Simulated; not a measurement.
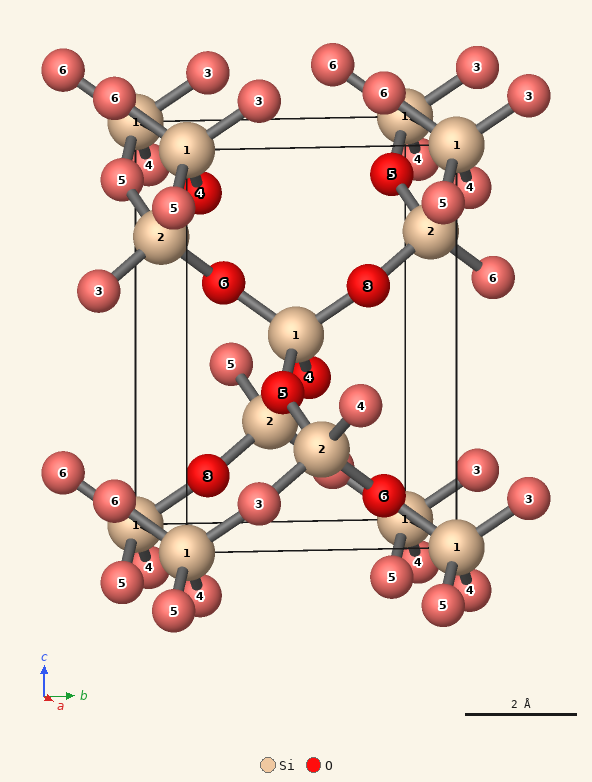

Figure 1. The structure as given in the input (ball-and-stick view of the cell 2 times as large as that of the calculation, set on its symmetry axes, seen at an oblique angle; neighbours outside the cell are drawn fainter; atoms are numbered from 1 in the order of the input).

## Single-point calculation, with input and output: SiO$_{2}$

SiO$_{2}$ (I-42d, 6 atoms in the cell), computed with DFT PBE, scalar-relativistic, plane waves, PAW, no spin polarisation.

The structure derives from a Materials Project entry. Figures and captions count atoms from 1; the log counts them from 0 in places.

### The input
```yaml
crystal:
  lattice:
    - [-2.4772904627, 2.4772904627, 3.6556712422]
    - [2.4772904627, -2.4772904627, 3.6556712422]
    - [2.4772904627, 2.4772904627, -3.6556712422]
  atoms:
    - { symbol: Si, position: [0.0, 0.0, 0.0] }
    - { symbol: Si, position: [0.75, 0.25, 0.5] }
    - { symbol: O, position: [0.375, 0.22178613, 0.34678613] }
    - { symbol: O, position: [0.97178613, 0.625, 0.84678613] }
    - { symbol: O, position: [0.77821387, 0.125, 0.15321387] }
    - { symbol: O, position: [0.875, 0.02821387, 0.65321387] }
basis:
  ecutwfc: 420
kpoints:
  mp_grid: { grid: [6, 6, 6] }
hamiltonian:
  xc: pbe
scf:
  occupations: { method: gaussian, width: 0.1 }
output:
  forces: true
  stress: true
  eigenvalues: true
```

Hardware: 8 threads of Arm Neoverse V1, 24 GiB of memory available, shared host.

Launch command:
```bash
dft run input.yaml --threads 8 --pin off --max-ram 16384MiB --backend cpu --events-out ev --progress --plain --runs-dir out
```

### Log
```
Engine: dft, aarch64-unknown-linux-gnu
Pseudopotentials: kind: paw
Pseudopotential: Si, paw, valence charge 4, recommended cutoff 420 eV (normal), Si.paw
Pseudopotential: O, paw, valence charge 6, recommended cutoff 420 eV (normal), O.paw
Functional definition: PBE
  parameter kappa = 0.804
  parameter beta = 0.06672455060314922
  exchange = pbe_x(kappa = kappa, mu = beta*pi^2/3)
  correlation = pbe_c(beta = beta)
Crystal: 6 atoms, lattice volume = 89.739 Å³
Basis set: ecut = 420 eV, 1769 PW (Γ), exchange–correlation on 72×72×72 points (8 copies of the dense FFT grid, shifted against one another)
Bands: 22, of which v1, the nominal top of the filled ones, is band 16 counted from 1 (15 counted from 0)
Symmetry: 8 space group operations
Space group: I-42d (ITA 122), of the structure as read, at distance tolerance 4.5e-5 Å
k-points: 30 of 216 (time reversal used)
Non-local potential: Si, projectors of the file, l = 0: 2, l = 1: 2, l = 2: 2
Non-local potential: O, projectors of the file, l = 0: 2, l = 1: 2, l = 2: 1
PAW form: soft (Blöchl's): semilocal exchange-correlation on the pseudo side does not see the compensation charge
PAW one-centre angular grid: Si, 110 points (default); XC on 64 Gauss nodes
PAW one-centre angular grid: O, 110 points (default); XC on 64 Gauss nodes
Initial density: superposition of atomic densities (neutral atoms: chi_scale 0, normalization atom), corrected by the library's trained network
Initial wavefunctions: pseudopotential atomic-orbital guess
Functional: x = pbe(κ = 0.804, μ = 0.2195149727645171), c = pbe(β = 0.06672455060314922)
SCF iter   1: F=—  HF=-3548.172078 eV  |F-HF|=—  |Δ(HF+E_count)|=         —  Δρ=8.94e-4  dr2=1.65e-4  ethr=1.77e-3  ⟨swp⟩=6.4  Hψ=3925  notcnv=0
preconditioner: auto → none  [insulator: Δε(μ)=5.923 eV  Ē_g=16.695 eV  σ=0.100 eV  W_gap=1.00  n_scr=14 (ndim 8)  ℏωp=22.2 eV  f_vac=0.253  D(μ)=0.00/eV (n_scr^D=0)  ε∞_Penn≈2.8]
SCF iter   2: F=—  HF=-3548.174033 eV  |F-HF|=—  |Δ(HF+E_count)|=   1.95e-3  Δρ=4.81e-4  dr2=5.60e-5  ethr=5.17e-7  ⟨swp⟩=2.7  Hψ=1479  notcnv=0
SCF iter   3: F=—  HF=-3548.174557 eV  |F-HF|=—  |Δ(HF+E_count)|=   5.24e-4  Δρ=1.89e-4  dr2=2.09e-5  ethr=1.75e-7  ⟨swp⟩=2.0  Hψ=1090  notcnv=0
automatic band count: iteration 3 solves 21 bands in place of 22: the levels show a gap, and the empty bands left out lie too high to hold charge; the band table lists the bands solved (type scf.n_extra_bands for more)
SCF iter   4: F=—  HF=-3548.174556 eV  |F-HF|=—  |Δ(HF+E_count)|=   2.94e-7  Δρ=5.80e-5  dr2=1.33e-6  ethr=6.53e-8  ⟨swp⟩=2.0  Hψ=1005  notcnv=0
SCF iter   5: F=—  HF=-3548.174556 eV  |F-HF|=—  |Δ(HF+E_count)|=   4.40e-8  Δρ=2.78e-5  dr2=2.99e-7  ethr=4.16e-9  ⟨swp⟩=2.0  Hψ=982  notcnv=0
SCF iter   6: F=-3548.174556 eV  HF=-3548.174556 eV  |F-HF|=2.41e-9  |Δ(HF+E_count)|=   1.14e-8  Δρ=2.09e-6  dr2=1.15e-9  ethr=3.13e-10  ⟨swp⟩=8.2  Hψ=3021  notcnv=0
SCF 1 converged in 6 iterations: F = -3548.174556 eV  dr2 = 1.15e-9
  greatest PAW one-centre occupation: 0.862 electrons in one spin orbital (limit 2), on the O atom at site 4 (counted from 0), in its partial waves of l = 0
```

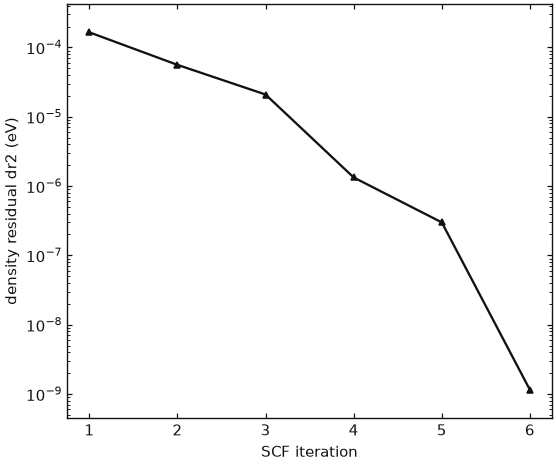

Figure 2. Convergence of the self-consistent field: density residual dr2 against the SCF iteration. The residual falls at every step.

```
SCF converged after 6 iterations
Free energy (F): -3548.174556 eV
Harris-Foulkes:  -3548.174556 eV  (|F-HF|=2.41e-9)
Internal energy: -3548.174556 eV  (E = F + TS)
E sigma→0 (E₀):  -3548.174556 eV
Fermi energy:    3.750704 eV
--- Per-component energies (eV) ---
  E_band       = -188.698937
  E_kinetic    = 806.093518
  E_local      = -2347.399530  (includes V_loc(G=0)·N_el)
  E_nonlocal   = 240.760079
  E_hartree    = 869.871108
  E_xc         = -408.731342
  E_vxc        = -474.414236  (∫ρ·V_xc dr)
  E_paw        = -1662.771789  (= ΣΔE_a)
  E_vpaw       = -153.491119  (= ΣTr[D̂ρ^β])
  E_aug_tail   = 0.010485  (compensation charges beyond the density's cutoff)
  E_ewald      = -1046.007085
  E_smearing   = -0.000000  (= −TS)
  E_closure    = 0.000000  (closes the sum)
  Σ components = -3548.174556   (vs F -3548.174556, Δ=0.00e0)
--- Forces (eV/Å), atoms counted from 1 ---
  atom   1  Si     0.00000000    -0.00000000    -0.00000000
  atom   2  Si     0.00000000     0.00000000     0.00000000
  atom   3  O      0.27066640     0.00000000     0.00000000
  atom   4  O     -0.00000000     0.27066640     0.00000000
  atom   5  O     -0.00000000    -0.27066640    -0.00000000
  atom   6  O     -0.27066640     0.00000000     0.00000000
  max |Σ_I F_I| component: 5.55e-17 eV/Å
--- Stress (GPa, compression-positive) ---
        4.485179      -0.000000       0.000000
       -0.000000       4.485179       0.000000
        0.000000       0.000000       4.350595
  P = ⅓ Tr σ = 4.4403 GPa (44.403 kbar)
--- Band table (eV; the first three rows and the last of 30) ---
  k-point 0: bands = ["-18.4141", "-16.3331", "-16.3331", "-16.2736", "-8.4161", "-4.7146", "-4.7146", "-4.4476", "-1.7436", "-1.3125", "-0.8053", "-0.8053", "-0.7512", "0.0910", "0.7878", "0.7878", "6.7124", "9.6552", "11.4610", "11.4610", "11.5252"]
  k-point 1: bands = ["-18.3015", "-16.5149", "-16.3396", "-16.2875", "-8.1328", "-4.9502", "-4.5785", "-4.3128", "-1.8173", "-1.2211", "-1.1137", "-0.8553", "-0.8175", "0.1337", "0.7057", "0.7100", "7.2873", "9.9940", "10.7681", "11.2446", "12.2649"]
  k-point 2: bands = ["-17.9806", "-16.9653", "-16.3495", "-16.3191", "-7.3941", "-5.5538", "-4.2617", "-4.0991", "-1.9604", "-1.5894", "-1.1666", "-1.1464", "-0.6395", "0.1134", "0.5199", "0.5531", "8.6335", "10.4642", "10.5827", "11.1194", "12.2674"]
  k-point 29: bands = ["-17.4936", "-17.4936", "-16.3666", "-16.3666", "-6.2639", "-6.2639", "-4.1328", "-4.1328", "-1.6989", "-1.6989", "-1.2958", "-1.2958", "-0.6842", "-0.6842", "0.4703", "0.4703", "9.7200", "9.7200", "11.0865", "11.0865", "12.5098"]
```

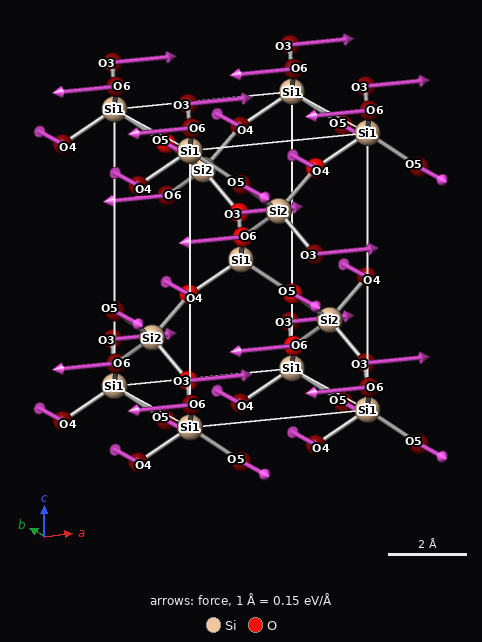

Figure 3. Forces on the atoms as pink arrows (ball-and-stick view of the cell 2 times as large as that of the calculation, set on its symmetry axes, seen slightly off an axis; neighbours outside the cell are drawn fainter; atoms are numbered from 1 in the order of the input). The largest act on all 4 O atoms (0.27 eV/Å). The geometry is not a stationary point of this energy.

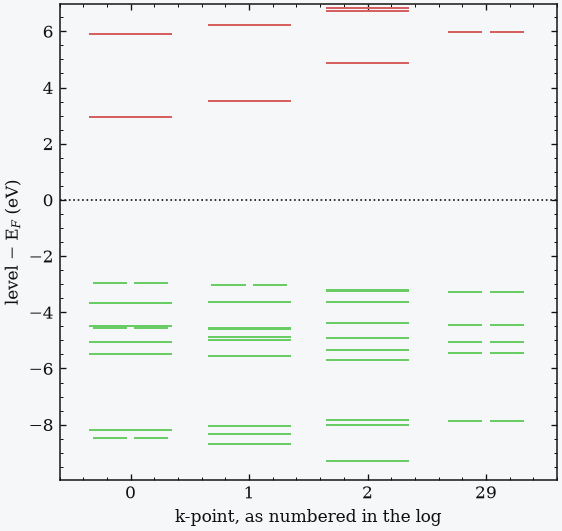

Figure 4. Kohn–Sham levels near the Fermi level (dotted) at the few k-points that the log prints; levels within 0.02 eV of each other stand side by side. Among these points the highest filled and lowest empty levels are 5.92 eV apart, which is the gap on the mesh.

### Results in brief

| quantity | value |
| --- | --- |
| outcome | converged |
| space group (tolerance 0.01 Å) | I-42d (122) |
| electrons treated | 32 |
| free energy | −3548.1746 eV |
| Fermi energy | 3.751 eV |
| gap on the k-point mesh | 5.92 eV |
| pressure | 4.44 GPa |
| largest force (length of the vector) | 0.271 eV/Å |
| wall time | 1.4 s (CPU time 6.2 s) |
| peak memory | 0.39 GiB |
